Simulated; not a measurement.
# The valence band of AuCu as photoemission sees it, part 2 of 4

Wanted: projected DOS of AuCu, weighted into photoemission and X-ray emission spectra, at several levels of theory.

DFT, r2SCAN, plane-wave PAW, default files, scalar-relativistic (the session's first sound run).

So far. Step 2 (Self-consistent run, DOS and bands): At the Fermi level the DOS is 0.57 states/eV a cell, and on the broadened curves Au 6s holds 26 % of the total there.

The database entry behind the starting cell is an old determination (1936), so it need not match the best structure at ambient conditions.

### Step 3. With spin–orbit coupling

This step: DFT, r2SCAN, plane-wave PAW, default files, with spin-orbit coupling.

Spin–orbit coupling splits and shifts levels of heavy atoms, so the bands are solved again with spinors.

input.yaml reads:

```yaml
crystal:
  lattice:
    - [2.8107494552, 0.0, 0.0]
    - [0.0, 2.8107494552, 0.0]
    - [0.0, 0.0, 3.685]
  atoms:
    - { symbol: Au, position: [0.0, 0.0, 0.0] }
    - { symbol: Cu, position: [0.5, 0.5, 0.5] }
kpoints:
  mp_grid: { grid: [14, 14, 10] }
  band_path:
    path:
      - [[0.0, 0.0, 0.0], [0.0, 0.5, 0.0], [0.5, 0.5, 0.0], [0.0, 0.0, 0.0], [0.0, 0.0, 0.5], [0.0, 0.5, 0.5], [0.5, 0.5, 0.5], [0.0, 0.0, 0.5]]
      - [[0.0, 0.5, 0.0], [0.0, 0.5, 0.5]]
      - [[0.5, 0.5, 0.0], [0.5, 0.5, 0.5]]
    npoints: 10
scf:
  occupations: { method: fermi_dirac, width: 0.05 }
  n_extra_bands: 16
hamiltonian:
  xc: r2scan
  pseudopotentials: { kind: paw_fr }
output:
  forces: true
  stress: true
  dos:
    projected: true
    de: 0.05
    e_range: [-28, 12]
    nscf_kmesh: { grid: [24, 24, 18] }
    method: { smearing: { sigma: 0.08, scheme: gaussian } }
  fatbands: true
magnetization:
  noncollinear: true
  spin_orbit: true
```

Command:

```console
$ dft run input.yaml --threads 2 --pin off --max-ram 4096MiB --backend cpu --events-out ev --progress --plain --runs-dir out
```

Numbers of over 12 decimals in the logs are rounded to 6 here.

What it wrote:

```text
[...]
non-collinear run that drives no moment, with spin-orbit: no starting moment large enough to seed its density (crystal.atoms[].spin), no starting occupations that ask for one, no magnetisation constraint and no magnetic field, so the semilocal B_xc is pinned to zero
Crystal: 2 atoms, lattice volume = 29.113 Å³
Basis set: ecut = 500 eV, 741 PW (Γ), exchange–correlation on 96×96×108 points (64 copies of the dense FFT grid, shifted against one another)
Bands: 54, of which v1, the nominal top of the filled ones, is band 38 counted from 1 (37 counted from 0)
Symmetry: 16 space group operations + 16 with time reversal
[...]
k-points: 216 of 1960
Projection manifold: j_resolved (fully-relativistic pseudo-atomic orbitals)
[...]
SCF iter   1: F=—  HF=-19770.749455 eV  |F-HF|=—  |Δ(HF+E_count)|=         —  Δρ=1.74e-1  dr2=1.20e1  dr2_τ=8.63e-2  dr2_m=0.00e0 (ungated)  ethr=3.10e-3  |M|=0.00e0 ∫|m|=0.00e0 μB  |m|>n=0.0e0 m-floor=0.0e0 τ_xc=0.0e0  β_m=0.30  ⟨swp⟩=6.2  Hψ=26027  notcnv=0  defer=764
[...]
spin=Noncollinear: Kerker preconditioning applied to the charge; magnetization (m_x, m_y, m_z) channels mix plain (no charge-response kernel on spin).
SCF iter   2: F=—  HF=-19768.827080 eV  |F-HF|=—  |Δ(HF+E_count)|=    1.92e0  Δρ=8.03e-2  dr2=3.30e0  dr2_τ=2.02e-2  dr2_m=0.00e0 (ungated)  ethr=3.10e-3  |M|=0.00e0 ∫|m|=0.00e0 μB  |m|>n=0.0e0 m-floor=0.0e0 τ_xc=0.0e0  β_m=0.40  ⟨swp⟩=2.1  Hψ=9765  notcnv=0  defer=2096
[...]
SCF iter  11: F=-19768.221983 eV  HF=-19768.221983 eV  |F-HF|=1.32e-8  |Δ(HF+E_count)|=   1.70e-7  Δρ=1.12e-5  dr2=2.96e-8  dr2_τ=3.37e-10  dr2_m=0.00e0 (ungated)  ethr=2.63e-10  |M|=0.00e0 ∫|m|=0.00e0 μB  |m|>n=0.0e0 m-floor=0.0e0 τ_xc=0.0e0  ⟨swp⟩=9.3  Hψ=30849  notcnv=0
SCF 1 converged in 11 iterations: F = -19768.221983 eV  dr2 = 2.96e-8
[...]
NSCF: frozen V_eff on 93 k-points
[...]
SCF converged after 11 iterations
Magnetization: |M| = 0.0000 μB,  M = (+0.0000, +0.0000, +0.0000) μB
Absolute magnetization: 0.0000 μB (∫|m|)
  site 0: m = (+0.0000, +0.0000, +0.0000) μB, |m| = 0.0000 μB  (R = 1.12 Å)
  site 1: m = (+0.0000, +0.0000, +0.0000) μB, |m| = 0.0000 μB  (R = 1.12 Å)
Free energy (F): -19768.221983 eV
[...]
Internal energy: -19768.216965 eV  (E = F + TS)
E sigma→0 (E₀):  -19768.219474 eV
Entropy (-TS):   -0.005018 eV (-2.509 meV/atom)
Fermi energy:    18.881652 eV
[...]
--- Stress (GPa, compression-positive) ---
       -0.695374      -0.000000      -0.000000
       -0.000000      -0.695374      -0.000000
       -0.000000      -0.000000      -2.087444
  P = ⅓ Tr σ = -1.1594 GPa (-11.594 kbar)
--- Band table (eV; the first three rows and the last of 216) ---
  k-point 0: bands = [... 34 lower, 17.1523, 17.1523, 17.5260, 17.5260, 20.9368, 20.9368, 27.2961, 27.2961, ... 12 higher]
  k-point 1: bands = [... 34 lower, 17.0732, 17.0732, 17.4490, 17.4490, 20.1830, 20.1830, 28.1735, 28.1735, ... 12 higher]
  k-point 2: bands = [... 34 lower, 16.8730, 16.8730, 17.2497, 17.2497, 18.6676, 18.6676, 29.5392, 29.5392, ... 12 higher]
  k-point 215: bands = [... 34 lower, 17.1040, 17.1040, 23.5090, 23.5090, 24.6296, 24.6296, 25.1341, 25.1341, ... 12 higher]
```

Run time: 5.1 min. Hardware: 2 threads of Arm Neoverse V2, shared host; peak memory 1.7 GiB; 10 min of CPU time.

Numbers from this step:

```
free energy                                    : -19768.2220 eV
energy at zero smearing                        : -19768.2195 eV
smearing term TS                               : 0.005018 eV
Fermi energy                                   : 18.88 eV
pressure                                       : -1.159 GPa
share of occupied states in no projected shell : 0.0154 of the occupied states in the window
DOS at the Fermi level                         : 0.5118 states/eV/cell
```

The electronic bands at the labelled points (eV, zero at the Fermi level; # counts the bands kept):

| point | #17 | #18 | #19 | #20 | #21 | #22 | #23 | #24 |
| --- | --- | --- | --- | --- | --- | --- | --- | --- |
| Γ | -1.90 | -1.90 | -1.72 | -1.72 | -1.35 | -1.35 | 2.06 | 2.06 |
| X | -2.54 | -2.54 | -2.29 | -2.29 | -0.95 | -0.95 | -0.14 | -0.14 |
| M | -1.39 | -1.39 | -1.26 | -1.26 | 0.18 | 0.18 | 1.02 | 1.02 |
| Γ | -1.90 | -1.90 | -1.72 | -1.72 | -1.35 | -1.35 | 2.06 | 2.06 |
| Z | -2.67 | -2.67 | -2.40 | -2.40 | -2.35 | -2.35 | -2.09 | -2.09 |
| R | -1.70 | -1.70 | -1.56 | -1.56 | -1.48 | -1.48 | -0.72 | -0.72 |
| A | -1.78 | -1.78 | -1.77 | -1.77 | 4.63 | 4.63 | 5.75 | 5.75 |
| Z | -2.67 | -2.67 | -2.40 | -2.40 | -2.35 | -2.35 | -2.09 | -2.09 |
| jump to X | -2.54 | -2.54 | -2.29 | -2.29 | -0.95 | -0.95 | -0.14 | -0.14 |
| R | -1.70 | -1.70 | -1.56 | -1.56 | -1.48 | -1.48 | -0.72 | -0.72 |
| jump to M | -1.39 | -1.39 | -1.26 | -1.26 | 0.18 | 0.18 | 1.02 | 1.02 |
| A | -1.78 | -1.78 | -1.77 | -1.77 | 4.63 | 4.63 | 5.75 | 5.75 |

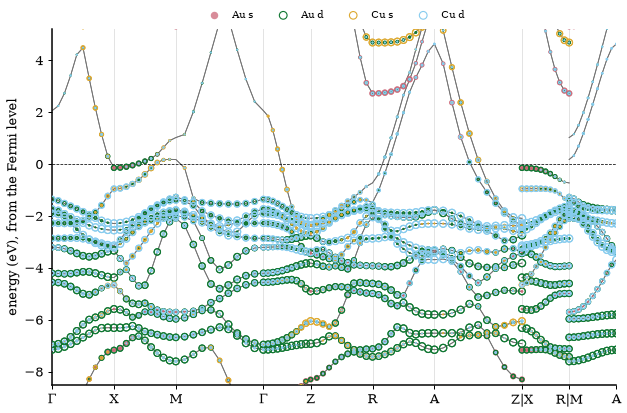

Electronic bands along the path; dots are coloured as in the legend, and their area grows with the weight.

The DOS has structure finer than the step of the table below, so its rows give means over 2 eV, whole bins alone (the curve runs from -11.7 to 12.0 eV). Peaks (eV: height): total -6.3: 3.99, -4.2: 3.70, -2.8: 6.21, -2.3: 7.52; Cu 3d -2.8: 5.11, -2.3: 6.53; Au 5d -6.3: 3.44, -5.7: 2.09, -4.7: 2.63, -4.2: 2.62; Au 6s -7.2: 0.301, -5.6: 0.256, -5.0: 0.167, 0.3: 0.191; Cu 4s -6.8: 0.285, -6.2: 0.182, 5.0: 0.186, 6.3: 0.176.

* holds the states left over by the projection beside any projected weight of its own, shared among the starred shells. The DOS by E, zero at the Fermi level; means over each step; values in states/eV/cell:

| E (eV) | total | Cu 3d | Au 5d | Au 6s | Cu 4s | Au 6p* | Cu 4p* |
| --- | --- | --- | --- | --- | --- | --- | --- |
| -10 | 0.0635 | 1.8e-4 | 0.00111 | 0.0353 | 0.0265 | 3.0e-4 | 1.4e-4 |
| -8 | 0.680 | 0.0303 | 0.326 | 0.199 | 0.121 | 0.00311 | 0.00172 |
| -6 | 2.64 | 0.264 | 2.09 | 0.142 | 0.121 | 0.0143 | 0.0120 |
| -4 | 2.76 | 0.915 | 1.63 | 0.0897 | 0.0807 | 0.0270 | 0.0243 |
| -2 | 4.57 | 3.62 | 0.769 | 0.0554 | 0.0736 | 0.0277 | 0.0262 |
| 0 | 0.556 | 0.114 | 0.0903 | 0.120 | 0.103 | 0.0645 | 0.0641 |
| 2 | 0.466 | 0.0275 | 0.0369 | 0.0921 | 0.0859 | 0.112 | 0.112 |
| 4 | 0.511 | 0.0149 | 0.0233 | 0.106 | 0.113 | 0.127 | 0.127 |
| 6 | 0.607 | 0.00616 | 0.0152 | 0.0763 | 0.139 | 0.185 | 0.185 |
| 8 | 0.671 | 0.00276 | 0.00744 | 0.0448 | 0.0732 | 0.271 | 0.271 |
| 10 | 0.833 | 0.00149 | 0.00370 | 0.0199 | 0.0280 | 0.390 | 0.390 |

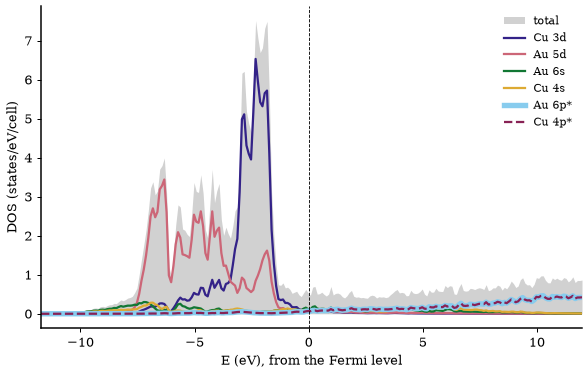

DOS, plotted against E.

This run's widths, added to any smearing of the DOS itself: Gaussian 0.35 eV, Lorentzian 0.2 eV plus 0.05 an eV of depth. The intensity by binding energy, zero at the Fermi level; values in % of the maximum within 13 eV:

| binding energy (eV) | 21.2 eV | 100 eV | 150 eV | 1486.7 eV | 8047.8 eV |
| --- | --- | --- | --- | --- | --- |
| -1 | 1.66 | 1.07 | 0.977 | 1.64 | 1.31 |
| 0 | 6.18 | 3.59 | 3.23 | 6.24 | 6.28 |
| 1 | 17.1 | 13.3 | 12.7 | 17.5 | 13.8 |
| 2 | 98.4 | 96.5 | 95.6 | 99.4 | 54.4 |
| 3 | 70.0 | 64.6 | 63.4 | 70.4 | 41.7 |
| 4 | 87.5 | 30.1 | 20.8 | 83.0 | 80.2 |
| 5 | 92.3 | 25.2 | 14.3 | 87.0 | 88.9 |
| 6 | 80.9 | 18.7 | 8.58 | 76.2 | 80.3 |
| 7 | 74.7 | 16.1 | 6.66 | 71.0 | 77.4 |
| 8 | 13.6 | 3.22 | 1.60 | 13.8 | 17.4 |
| 9 | 4.36 | 1.16 | 0.678 | 4.79 | 6.72 |
| 10 | 2.11 | 0.611 | 0.380 | 2.24 | 2.93 |
| 11 | 1.26 | 0.387 | 0.248 | 1.25 | 1.39 |

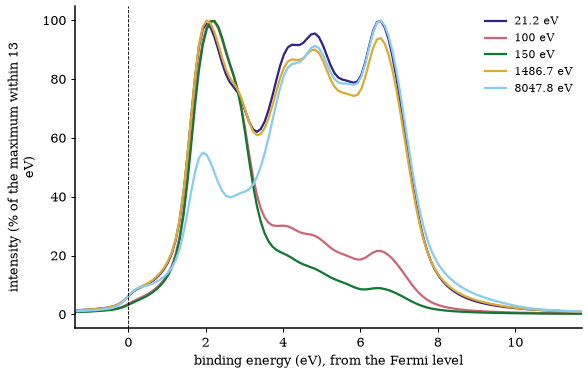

Intensity, plotted against binding energy.

Spectra as before, but with a recipe of its own (widths, and in some runs the light), which changes peak heights and what is resolved: Gaussian 0.35 eV, Lorentzian 0.2 eV plus 0.05 times the binding energy, linear light, analyser at 0°, Fermi edge at 20 K; some photon energies differ too.

The two runs compared:

| quantity | this run | base run | difference |
| --- | --- | --- | --- |
| DOS at the Fermi level (states/eV/cell) | 0.5118 | 0.5665 | -0.0547 |

### Step 4. With RPBE

This step: DFT, RPBE, plane-wave PAW, default files, scalar-relativistic.

The run is repeated with RPBE on the same cell, to see how much the levels hang on the functional.

input.yaml, the sections that differ from step 3:

```yaml
scf:
  occupations: { method: fermi_dirac, width: 0.05 }
  n_extra_bands: 8
hamiltonian:
  xc: rpbe
  pseudopotentials: { kind: paw }
output:
  forces: true
  stress: true
  dos:
    projected: true
    de: 0.05
    e_range: [-28, 12]
    nscf_kmesh: { grid: [24, 24, 18] }
  fatbands: true
# crystal, kpoints: as in step 3
# magnetization: removed
```

What it wrote:

```text
[...]
Crystal: 2 atoms, lattice volume = 29.113 Å³
Basis set: ecut = 420 eV, 553 PW (Γ), exchange–correlation on 40×40×50 points (8 copies of the dense FFT grid, shifted against one another)
Bands: 27, of which v1, the nominal top of the filled ones, is band 19 counted from 1 (18 counted from 0)
Symmetry: 16 space group operations
[...]
k-points: 216 of 1960
[...]
SCF iter   1: F=—  HF=-19793.908160 eV  |F-HF|=—  |Δ(HF+E_count)|=         —  Δρ=5.65e-3  dr2=7.44e-3  ethr=1.77e-3  ⟨swp⟩=5.4  Hψ=23819  notcnv=0  defer=45
[...]
SCF iter   7: F=-19793.906673 eV  HF=-19793.906673 eV  |F-HF|=2.68e-8  |Δ(HF+E_count)|=   1.34e-8  Δρ=9.81e-6  dr2=3.84e-8  ethr=2.63e-10  ⟨swp⟩=7.9  Hψ=24104  notcnv=0
SCF 1 converged in 7 iterations: F = -19793.906673 eV  dr2 = 3.84e-8
[...]
SCF converged after 7 iterations
Free energy (F): -19793.906673 eV
[...]
Internal energy: -19793.901526 eV  (E = F + TS)
E sigma→0 (E₀):  -19793.904100 eV
Entropy (-TS):   -0.005147 eV (-2.573 meV/atom)
Fermi energy:    19.155162 eV
[...]
--- Stress (GPa, compression-positive) ---
        9.785740      -0.000000      -0.000000
       -0.000000       9.785740      -0.000000
       -0.000000      -0.000000       7.960498
  P = ⅓ Tr σ = 9.1773 GPa (91.773 kbar)
--- Band table (eV; the first three rows and the last of 216) ---
  k-point 0: bands = [... 15 lower, 16.9828, 17.4343, 17.6556, 17.6556, 21.2077, 27.1610, 29.1527, 29.1527, ... 4 higher]
  k-point 1: bands = [... 15 lower, 16.9485, 17.4124, 17.5788, 17.5788, 20.4455, 28.1103, 29.3896, 29.3896, ... 4 higher]
  k-point 2: bands = [... 15 lower, 16.8443, 17.3517, 17.3766, 17.3766, 18.9341, 30.0702, 30.0702, 30.1784, ... 4 higher]
  k-point 215: bands = [... 15 lower, 16.9869, 17.4615, 17.4970, 24.5113, 24.6306, 24.6306, 25.3357, 26.0068, ... 4 higher]
```

It took 14 s on 2 threads; peak memory 0.56 GiB.

Numbers from this step:

```yaml
free_energy: -19793.9067 eV
energy_at_zero_smearing: -19793.9041 eV
smearing_term_ts: 0.005147 eV
fermi_energy: 19.16 eV
pressure: 9.177 GPa
dos_at_the_fermi_level: 0.5966 states/eV/cell
```

Electronic bands along the path, in eV, zero at the Fermi level; # counts the bands kept:

| point | #8 | #9 | #10 | #11 | #12 | #13 | #14 |
| --- | --- | --- | --- | --- | --- | --- | --- |
| Γ | -2.15 | -1.70 | -1.48 | -1.48 | 2.07 | 8.02 | 10.02 |
| X | -2.98 | -2.41 | -2.20 | -0.87 | -0.17 | 9.39 | 9.48 |
| M | -1.64 | -1.39 | -1.39 | 0.63 | 0.63 | 5.15 | 6.85 |
| Γ | -2.15 | -1.70 | -1.48 | -1.48 | 2.07 | 8.02 | 10.02 |
| Z | -2.78 | -2.36 | -2.33 | -2.33 | -1.98 | 14.28 | 14.58 |
| R | -1.73 | -1.60 | -1.56 | -1.09 | -1.08 | 2.68 | 4.38 |
| A | -2.15 | -1.68 | -1.64 | 5.37 | 5.49 | 5.49 | 6.20 |
| Z | -2.78 | -2.36 | -2.33 | -2.33 | -1.98 | 14.28 | 14.58 |
| jump to X | -2.98 | -2.41 | -2.20 | -0.87 | -0.17 | 9.39 | 9.48 |
| R | -1.73 | -1.60 | -1.56 | -1.09 | -1.08 | 2.68 | 4.38 |
| jump to M | -1.64 | -1.39 | -1.39 | 0.63 | 0.63 | 5.15 | 6.85 |
| A | -2.15 | -1.68 | -1.64 | 5.37 | 5.49 | 5.49 | 6.20 |

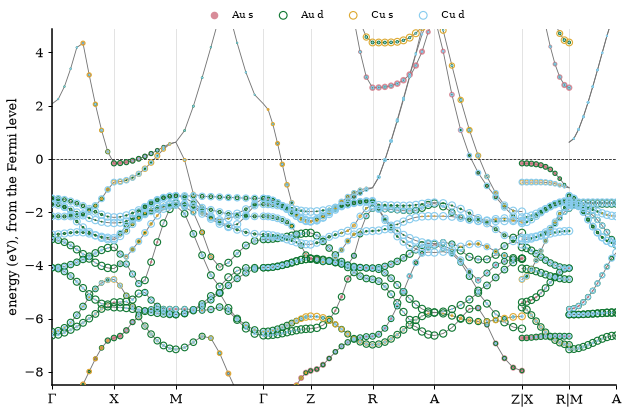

Electronic bands along the path; dots are coloured as in the legend, and their area grows with the weight.

Maxima picked by a test of local sharpness, so broad peaks and shoulders can be missing; peaks within 0.45 eV of a curve's cut are left out. Valence peaks, by row:

| photon energy (eV) | binding energy (eV) | height (% of the maximum within 13 eV) | main shell | its share (%) |
| --- | --- | --- | --- | --- |
| 21.2 | 5.65 | 90.32 | Au 5d | 95.88 |
| 21.2 | 4.05 | 100 | Au 5d | 92.85 |
| 21.2 | 2.7 | 59.68 | Cu 3d | 62.49 |
| 21.2 | 1.8 | 98.75 | Au 5d | 51.04 |
| 40.8 | 5.65 | 87.16 | Au 5d | 95.63 |
| 40.8 | 4.05 | 96.85 | Au 5d | 92.29 |
| 40.8 | 2.7 | 61.19 | Cu 3d | 65 |
| 40.8 | 1.8 | 100 | Cu 3d | 51.45 |
| 1254 | 5.65 | 70.72 | Au 5d | 92.69 |
| 1254 | 4.05 | 79.71 | Au 5d | 88.18 |
| 1254 | 2.7 | 64.84 | Cu 3d | 73.35 |
| 1254 | 1.8 | 100 | Cu 3d | 61.52 |
| 1487 | 5.65 | 83.02 | Au 5d | 94.27 |
| 1487 | 4.05 | 92.37 | Au 5d | 90.85 |
| 1487 | 2.7 | 62.42 | Cu 3d | 66.96 |
| 1487 | 1.8 | 100 | Cu 3d | 54.06 |
| 9252 | 5.65 | 93.66 | Au 5d | 96.54 |
| 9252 | 4.05 | 100 | Au 5d | 96.95 |
| 9252 | 1.8 | 58.19 | Au 5d | 90.45 |

Spectra as before, but with a recipe of its own (widths, and in some runs the light), which changes peak heights and what is resolved: Gaussian 0.2 eV, Lorentzian 0.05 eV plus 0.03 times the binding energy, unpolarised light, analyser at 54.7°, Fermi edge at 300 K; some photon energies differ too.

Side by side:

| quantity | this run | base run | difference |
| --- | --- | --- | --- |
| DOS at the Fermi level (states/eV/cell) | 0.5966 | 0.5665 | 0.0301 |

(Continued in part 3 of 4.)

[Logs are printed without paths, hosts, clocks, repeated set-up lines and the standing remarks that a program may print on its own settings, such as how far it seeks lower states.]

[Hosts, paths, dates, database ids (printed as entryN), source tags and the programs' standing remarks are cut or masked in the printed files.]

[Maps of the electrostatic potential energy from the program leave out the sawtooth potential of an applied field or a dipole correction, so their vacuum need not be flat; work functions include it.]

[Peak lists hold at most the 14 tallest peaks of each spectrum; further lines can be left out.]
